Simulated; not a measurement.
## Single-point calculation, with input and output: Ta3Se12 (charge −1)

Ta3Se12, charge −1, multiplicity 3, computed with UKS PBE0-D4/def2-SVP.

The geometry comes from this level: PBE-D4/def2-SVP.

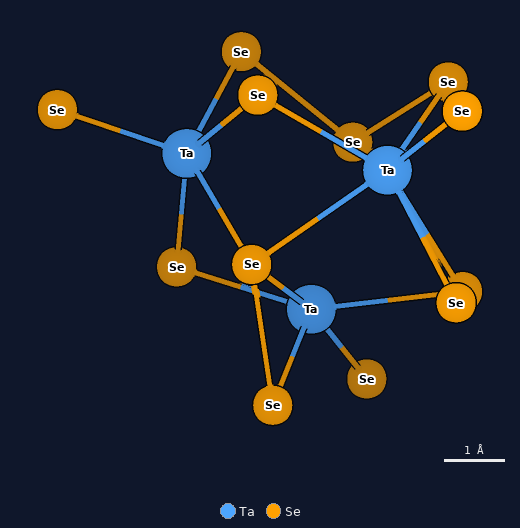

**Figure 1.** The structure as given in the input (ball-and-stick view, seen at a tilt). Sticks mark near contacts. Bond lengths as drawn: Se–Se 2.34 to 2.54 Å and Se–Ta 2.30 to 2.90 Å.

## Input file
```yaml
crystal:
  periodic: [false, false, false]
  atoms:
    - {symbol: Ta, position_ang: [-1.843460, -0.719635, -0.423187]}
    - {symbol: Ta, position_ang: [-0.394404, 1.968958, 1.170697]}
    - {symbol: Ta, position_ang: [1.803681, -0.815897, -0.102650]}
    - {symbol: Se, position_ang: [-2.111436, -2.226924, 1.484098]}
    - {symbol: Se, position_ang: [-3.366587, -1.335535, -2.065686]}
    - {symbol: Se, position_ang: [-0.111233, -0.709385, 1.897252]}
    - {symbol: Se, position_ang: [-0.004312, -2.348325, -1.645687]}
    - {symbol: Se, position_ang: [-2.790958, 1.404254, 0.525087]}
    - {symbol: Se, position_ang: [-0.153612, 1.211220, -1.942625]}
    - {symbol: Se, position_ang: [2.039320, 1.131800, 1.517216]}
    - {symbol: Se, position_ang: [2.096143, 0.413562, -2.293685]}
    - {symbol: Se, position_ang: [-0.602375, 3.600629, 2.782802]}
    - {symbol: Se, position_ang: [0.125685, 3.340654, -0.861855]}
    - {symbol: Se, position_ang: [4.040837, -1.525983, -0.051326]}
    - {symbol: Se, position_ang: [1.272711, -3.389373, 0.009550]}
basis:
  gaussian: {orbitals: def2-SVP, fitting: {mean_field: def2-universal-jkfit}}
total_charge: -1
magnetization: {spin_polarized: true, initial_magnetization: 2}
hamiltonian: {xc: pbe0, dispersion: d4}
scf: {omitted_lower_state_checks: [starts]}
output: {orbitals: {seedname: orbitals}}
```

Hardware: 2 CPU threads, shared host.

Launched with:
```bash
dft run in.yaml --threads 2 --pin off --events-out ev --progress --plain --max-ram 32768MiB --backend cuda --devices 0, --max-vram 18GiB
```

## What the program printed
```
Functional definition: PBE0
  name "PBE0"
  cite "Adamo & Barone, J. Chem. Phys. 110, 6158 (1999) doi:10.1063/1.478522"
  cite "Perdew, Burke & Ernzerhof, Phys. Rev. Lett. 77, 3865 (1996) doi:10.1103/PhysRevLett.77.3865"
  parent pbe
  parameter a = 0.25
  parameter kappa = 0.804
  parameter beta = 0.06672455060314922
  exchange = (1 - a)*pbe_x(kappa = kappa, mu = beta*pi^2/3) + a*exact_x
  correlation = pbe_c(beta = beta)
these checks for a lower state are left out or cut short: starts
3873 factors; integrals over basis functions are off by at most 5.1e-3 eV
mean field evaluation 1: about -788672.8970 eV, gradient 4.2e1 eV
mean field evaluation 2: about -788405.8185 eV, gradient 2.5e2 eV
mean field evaluation 4: about -788679.1989 eV, gradient 2.5e1 eV
mean field evaluation 8: about -788682.5075 eV, gradient 8.2e-1 eV
mean field evaluation 16: about -788682.5227 eV, gradient 3.7e-2 eV
mean field evaluation 32: about -788682.5228 eV, gradient 5.0e-4 eV
mean field -788682.52282929 eV, -28983.5481257619 hartree, gradient 2.0e-5 eV, S^2 2.024850; 0 other end points of the search recorded, 0 dependent functions left out
reference -788682.52288040 eV, -28983.5481276403 hartree; 225, 223 occupied and 255, 257 virtual orbitals, 3873 factors
Total energy: -788684.30927894 eV, -28983.6137765758 hartree
Checks for a lower state left out: starts
```

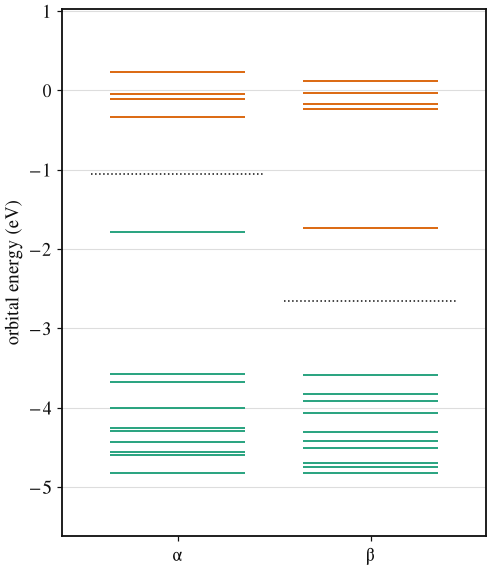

**Figure 2.** Orbital energies near the frontier for α and β spins; the dotted line parts filled from empty levels, and levels within 0.02 eV of each other stand side by side. α: highest filled −1.78 eV, lowest empty −0.34 eV, 1.44 eV apart; β: highest filled −3.58 eV, lowest empty −1.74 eV, 1.84 eV apart.

## Summary

- outcome: converged
- total energy: −788684.3093 eV
- mean-field energy: −788682.5229 eV
- dispersion energy: −1.7864 eV
- ⟨S²⟩: 2.025
- SCF solution under orbital rotations: stable
- HOMO (either spin): −1.78 eV
- LUMO (either spin): −1.74 eV
- wall time: 33 s (CPU time 37 s)
- peak memory: 1.2 GiB

Hardware used: one NVIDIA H100 GPU, with 2 threads of AMD EPYC 7R13. The machine and GPU were shared with other jobs. The program was a development build.
